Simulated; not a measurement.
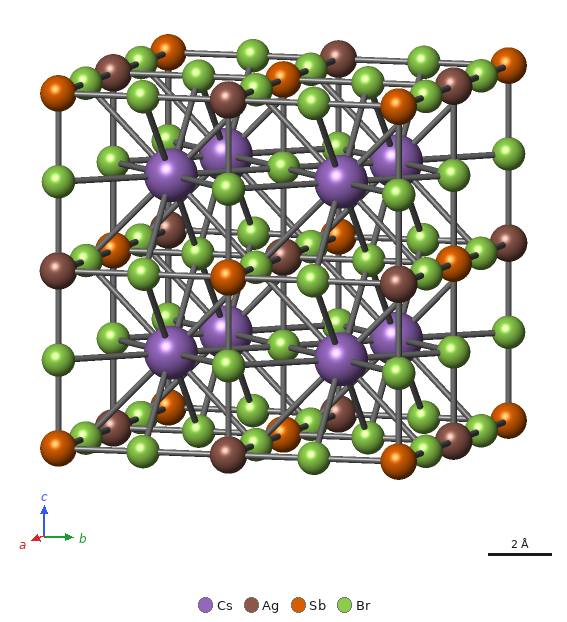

*The structure as given in the input (ball-and-stick view of the cell 4 times as large as that of the calculation, set on its symmetry axes, seen slightly off an axis).*

# Cs$_{2}$AgSbBr$_{6}$: single-point calculation

System: Cs$_{2}$AgSbBr$_{6}$ (10 atoms in the cell).
Method: DFT, revPBE, plane waves, PAW, no spin polarisation.

The structure derives from a Materials Project entry.

### Input file
```yaml
crystal:
  lattice:
    - [0.0, 5.6891736559, 5.6891736559]
    - [5.6891736559, 0.0, 5.6891736559]
    - [5.6891736559, 5.6891736559, 0.0]
  atoms:
    - { symbol: Cs, position: [0.75, 0.75, 0.75] }
    - { symbol: Cs, position: [0.25, 0.25, 0.25] }
    - { symbol: Ag, position: [0.5, 0.5, 0.5] }
    - { symbol: Sb, position: [0.0, 0.0, 0.0] }
    - { symbol: Br, position: [0.7511831655, 0.2488168345, 0.2488168345] }
    - { symbol: Br, position: [0.2488168345, 0.2488168345, 0.7511831655] }
    - { symbol: Br, position: [0.2488168345, 0.7511831655, 0.7511831655] }
    - { symbol: Br, position: [0.2488168345, 0.7511831655, 0.2488168345] }
    - { symbol: Br, position: [0.7511831655, 0.2488168345, 0.7511831655] }
    - { symbol: Br, position: [0.7511831655, 0.7511831655, 0.2488168345] }
kpoints:
  mp_grid: { grid: [4, 4, 4] }
hamiltonian:
  xc: revpbe
scf:
  occupations: { method: gaussian, width: 0.02 }
output:
  forces: true
  eigenvalues: true
  stress: true
```

Run on 2 threads of Intel Xeon @ 2.50GHz (Skylake/Cascade Lake), 189 GiB of memory available, shared host.

Run as:
```bash
dft run input.yaml --threads 2 --pin off --max-ram 5120MiB --backend cpu --events-out ev --progress --plain --runs-dir out
```

### Log
```
Engine: dft, x86_64-unknown-linux-gnu
Pseudopotentials: kind: paw
Pseudopotential: Cs, paw, valence charge 9, recommended cutoff 420 eV (normal), Cs.paw
Pseudopotential: Ag, paw, valence charge 19, recommended cutoff 420 eV (normal), Ag.paw
Pseudopotential: Sb, paw, valence charge 15, recommended cutoff 420 eV (normal), Sb.paw
Pseudopotential: Br, paw, valence charge 7, recommended cutoff 420 eV (normal), Br.paw
Functional definition: revPBE
  parameter kappa = 1.245
  parameter beta = 0.06672455060314922
  exchange = pbe_x(kappa = kappa, mu = beta*pi^2/3)
  correlation = pbe_c(beta = beta)
Crystal: 10 atoms, lattice volume = 368.280 Å³
Basis set: ecut = 420 eV, 7239 PW (Γ), exchange–correlation on 108×108×108 points (8 copies of the dense FFT grid, shifted against one another)
Bands: 57, of which v1, the nominal top of the filled ones, is band 47 counted from 1 (46 counted from 0)
Symmetry: 48 space group operations
Space group: Fm-3m (ITA 225), of the structure as read, at distance tolerance 7.2e-5 Å
k-points: 8 of 64
Non-local potential: Cs, projectors of the file, l = 0: 3, l = 1: 2, l = 2: 2, l = 3: 2
Non-local potential: Ag, projectors of the file, l = 0: 3, l = 1: 2, l = 2: 2, l = 3: 1
Non-local potential: Sb, projectors of the file, l = 0: 2, l = 1: 2, l = 2: 2, l = 3: 2
Non-local potential: Br, projectors of the file, l = 0: 2, l = 1: 2, l = 2: 2
PAW form: soft (Blöchl's): semilocal exchange-correlation on the pseudo side does not see the compensation charge
PAW frozen core: Cs, regenerated for the run's functional, and the local potential with it (the file was generated under x = pbe(κ = 0.804, μ = 0.2195149727645171), c = pbe(β = 0.06672455060314922))
PAW frozen core: Ag, regenerated for the run's functional, and the local potential with it (the file was generated under x = pbe(κ = 0.804, μ = 0.2195149727645171), c = pbe(β = 0.06672455060314922))
PAW frozen core: Sb, regenerated for the run's functional, and the local potential with it (the file was generated under x = pbe(κ = 0.804, μ = 0.2195149727645171), c = pbe(β = 0.06672455060314922))
PAW frozen core: Br, regenerated for the run's functional, and the local potential with it (the file was generated under x = pbe(κ = 0.804, μ = 0.2195149727645171), c = pbe(β = 0.06672455060314922))
PAW one-centre angular grid: Cs, 194 points (default); XC on 64 Gauss nodes
PAW one-centre angular grid: Ag, 590 points (default); XC on 64 Gauss nodes
PAW one-centre angular grid: Sb, 590 points (default); XC on 64 Gauss nodes
PAW one-centre angular grid: Br, 110 points (default); XC on 64 Gauss nodes
Initial density: superposition of atomic densities (neutral atoms: chi_scale 0, normalization atom), corrected by the library's trained network
Initial wavefunctions: pseudopotential atomic-orbital guess
Functional: x = revpbe(κ = 1.245, μ = 0.2195149727645171), c = pbe(β = 0.06672455060314922)
SCF iter   1: F=—  HF=-42179.146254 eV  |F-HF|=—  |Δ(HF+E_count)|=         —  Δρ=1.60e-3  dr2=1.06e-2  ethr=1.77e-3  ⟨swp⟩=11.2  Hψ=2369  notcnv=0  defer=2
preconditioner: auto → Resta (q_TF=auto, 2.173 Å⁻¹)  ε∞=3.7  [insulator: Δε(μ)=0.945 eV  Ē_g=10.085 eV  σ=0.020 eV  W_gap=1.00  n_scr=58 (ndim 8)  ℏωp=16.4 eV  f_vac=0.046  D(μ)=0.00/eV (n_scr^D=0)  ε∞_Penn≈3.7]
SCF iter   2: F=—  HF=-42179.154074 eV  |F-HF|=—  |Δ(HF+E_count)|=   7.82e-3  Δρ=8.00e-4  dr2=2.97e-3  ethr=1.12e-5  ⟨swp⟩=3.0  Hψ=1211  notcnv=0  defer=44
SCF iter   3: F=—  HF=-42179.154654 eV  |F-HF|=—  |Δ(HF+E_count)|=   5.80e-4  Δρ=4.02e-4  dr2=8.04e-4  ethr=3.15e-6  ⟨swp⟩=2.1  Hψ=525  notcnv=0  defer=20
automatic band count: iteration 3 solves 54 bands in place of 57: the levels show a gap, and the empty bands left out lie too high to hold charge; the band table lists the bands solved (type scf.n_extra_bands for more)
SCF iter   4: F=—  HF=-42179.155076 eV  |F-HF|=—  |Δ(HF+E_count)|=   4.21e-4  Δρ=1.03e-4  dr2=7.44e-5  ethr=8.56e-7  ⟨swp⟩=2.2  Hψ=708  notcnv=0  defer=20
SCF iter   5: F=—  HF=-42179.155073 eV  |F-HF|=—  |Δ(HF+E_count)|=   2.56e-6  Δρ=5.80e-5  dr2=1.45e-5  ethr=7.92e-8  ⟨swp⟩=2.0  Hψ=777  notcnv=0  defer=20
SCF iter   6: F=—  HF=-42179.155092 eV  |F-HF|=—  |Δ(HF+E_count)|=   1.86e-5  Δρ=1.90e-5  dr2=1.86e-6  ethr=1.54e-8  ⟨swp⟩=2.0  Hψ=781  notcnv=0  defer=20
SCF iter   7: F=—  HF=-42179.155097 eV  |F-HF|=—  |Δ(HF+E_count)|=   5.72e-6  Δρ=5.23e-6  dr2=2.14e-7  ethr=1.98e-9  ⟨swp⟩=2.0  Hψ=777  notcnv=0  defer=20
SCF iter   8: F=-42179.155098 eV  HF=-42179.155098 eV  |F-HF|=1.27e-8  |Δ(HF+E_count)|=   2.88e-7  Δρ=1.84e-6  dr2=2.01e-8  ethr=1.06e-10  ⟨swp⟩=13.2  Hψ=2057  notcnv=0
SCF 1 converged in 8 iterations: F = -42179.155098 eV  dr2 = 2.01e-8
  greatest PAW one-centre occupation: 1.000 electrons in one spin orbital (limit 2), on the Ag atom at site 2 (counted from 0), in its partial waves of l = 0
```

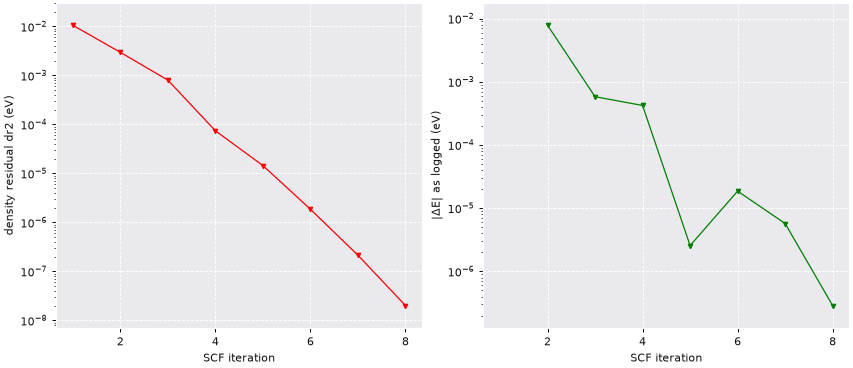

*Convergence of the self-consistent field: density residual dr2 and size of the energy change against the SCF iteration.*

The residual falls at every step.

```
SCF converged after 8 iterations
Free energy (F): -42179.155098 eV
Harris-Foulkes:  -42179.155098 eV  (|F-HF|=1.27e-8)
Internal energy: -42179.155098 eV  (E = F + TS)
E sigma→0 (E₀):  -42179.155098 eV
Fermi energy:    4.518289 eV
--- Per-component energies (eV) ---
  E_band       = -901.183076
  E_kinetic    = 1817.404767
  E_local      = -8571.522655  (includes V_loc(G=0)·N_el)
  E_nonlocal   = 921.278442
  E_hartree    = 3573.565726
  E_xc         = -2261.045068
  E_vxc        = -1201.244024  (∫ρ·V_xc dr)
  E_paw        = -32139.840080  (= ΣΔE_a)
  E_vpaw       = -1014.234627  (= ΣTr[D̂ρ^β])
  E_aug_tail   = 0.000329  (compensation charges beyond the density's cutoff)
  E_ewald      = -5518.580599
  E_core_change = -0.415961  (= ΣΔE_core)
  E_smearing   = -0.000000  (= −TS)
  E_closure    = 0.000000  (closes the sum)
  Σ components = -42179.155098   (vs F -42179.155098, Δ=0.00e0)
--- Forces (eV/Å), atoms counted from 1 ---
  atom   1  Cs    -0.00000000    -0.00000000    -0.00000000
  atom   2  Cs    -0.00000000     0.00000000     0.00000000
  atom   3  Ag     0.00000000    -0.00000000    -0.00000000
  atom   4  Sb    -0.00000000     0.00000000    -0.00000000
  atom   5  Br    -0.03393390    -0.00000000    -0.00000000
  atom   6  Br    -0.00000000     0.00000000    -0.03393390
  atom   7  Br     0.03393390     0.00000000    -0.00000000
  atom   8  Br     0.00000000    -0.03393390    -0.00000000
  atom   9  Br    -0.00000000     0.03393390     0.00000000
  atom  10  Br    -0.00000000     0.00000000     0.03393390
  max |Σ_I F_I| component: 3.24e-17 eV/Å
--- Stress (GPa, compression-positive) ---
        1.148305       0.000000       0.000000
       -0.000000       1.148305      -0.000000
        0.000000       0.000000       1.148305
  P = ⅓ Tr σ = 1.1483 GPa (11.483 kbar)
--- Band table (eV; the first three rows and the last of 8) ---
  k-point 0: bands = ["-86.3678", "-49.8954", "-49.8954", "-49.8954", "-25.6232", "-25.6232", "-25.6226", "-25.6226", "-25.6226", "-16.8758", "-16.8710", "-10.6058", "-10.1373", "-10.1373", "-10.1373", "-9.9771", "-9.9771", "-5.0735", "-3.7559", "-3.7559", "-3.7559", "-3.7054", "-3.7054", "-3.7054", "-0.2251", "-0.2251", "-0.2251", "0.2542", "0.2542", "0.7461", "0.7461", "0.7461", "1.4028", "1.8512", "1.8512", "1.8512", "2.1882", "2.1882", "2.1882", "2.3581", "2.3581", "2.3581", "2.7445", "2.7445", "2.7445", "3.0838", "3.0838", "6.0388", "6.0388", "6.0388", "7.7976", "8.7549", "8.7549", "8.9057"]
  k-point 1: bands = ["-86.3678", "-49.8954", "-49.8954", "-49.8954", "-25.6232", "-25.6232", "-25.6226", "-25.6226", "-25.6226", "-16.8750", "-16.8716", "-10.5645", "-10.1961", "-10.1225", "-10.1225", "-9.9941", "-9.9941", "-5.0128", "-3.7406", "-3.7406", "-3.7203", "-3.7044", "-3.7044", "-3.6858", "-0.5469", "-0.3623", "-0.3623", "0.6223", "0.6223", "0.7545", "0.7893", "0.7893", "1.4914", "1.7542", "1.7542", "1.8580", "2.1692", "2.1692", "2.2613", "2.3323", "2.3323", "2.4627", "2.4627", "2.5314", "2.6552", "2.7880", "2.7880", "5.5259", "6.6371", "6.6371", "8.3298", "9.0728", "9.0728", "9.1425"]
  k-point 2: bands = ["-86.3678", "-49.8954", "-49.8954", "-49.8954", "-25.6232", "-25.6232", "-25.6226", "-25.6226", "-25.6226", "-16.8732", "-16.8732", "-10.5044", "-10.2733", "-10.1021", "-10.1021", "-10.0167", "-10.0167", "-4.9502", "-3.7146", "-3.7146", "-3.7141", "-3.7141", "-3.6756", "-3.6745", "-0.7945", "-0.4414", "-0.4414", "0.7881", "0.8288", "0.8288", "1.2268", "1.2268", "1.2984", "1.5994", "1.5994", "1.6897", "1.6897", "1.9524", "2.1759", "2.1759", "2.4242", "2.4601", "2.4601", "2.4763", "2.6530", "2.6530", "2.8976", "4.9863", "7.2284", "7.2284", "9.0723", "9.2510", "9.5053", "9.5053"]
  k-point 7: bands = ["-86.3678", "-49.8954", "-49.8954", "-49.8954", "-25.6232", "-25.6232", "-25.6226", "-25.6226", "-25.6226", "-16.8731", "-16.8731", "-10.4853", "-10.2194", "-10.1426", "-10.1426", "-10.0371", "-10.0014", "-4.9396", "-3.6998", "-3.6998", "-3.6974", "-3.6962", "-3.6780", "-3.6776", "-0.5811", "-0.0904", "-0.0904", "0.2373", "0.4812", "0.7713", "0.7713", "0.8781", "1.5075", "1.5631", "1.5631", "1.7102", "1.8646", "1.9239", "1.9239", "2.2314", "2.2314", "2.2897", "2.4073", "2.5182", "2.5182", "2.5976", "3.9467", "6.2502", "6.5935", "6.5935", "8.8479", "9.8627", "9.8627", "10.0058"]
```

### Summary

| quantity | value |
| --- | --- |
| outcome | converged |
| space group (tolerance 0.01 Å) | Fm-3m (225) |
| electrons treated | 94 |
| free energy | −42179.1551 eV |
| Fermi energy | 4.518 eV |
| gap on the k-point mesh | 0.94 eV |
| pressure | 1.15 GPa |
| largest force (length of the vector) | 0.034 eV/Å |
| wall time | 17 s (CPU time 28 s) |
| peak memory | 0.77 GiB |

### Notes

Settings chosen away from the usual ones: hamiltonian.xc set to revpbe (from lda); basis.ecutwfc removed.
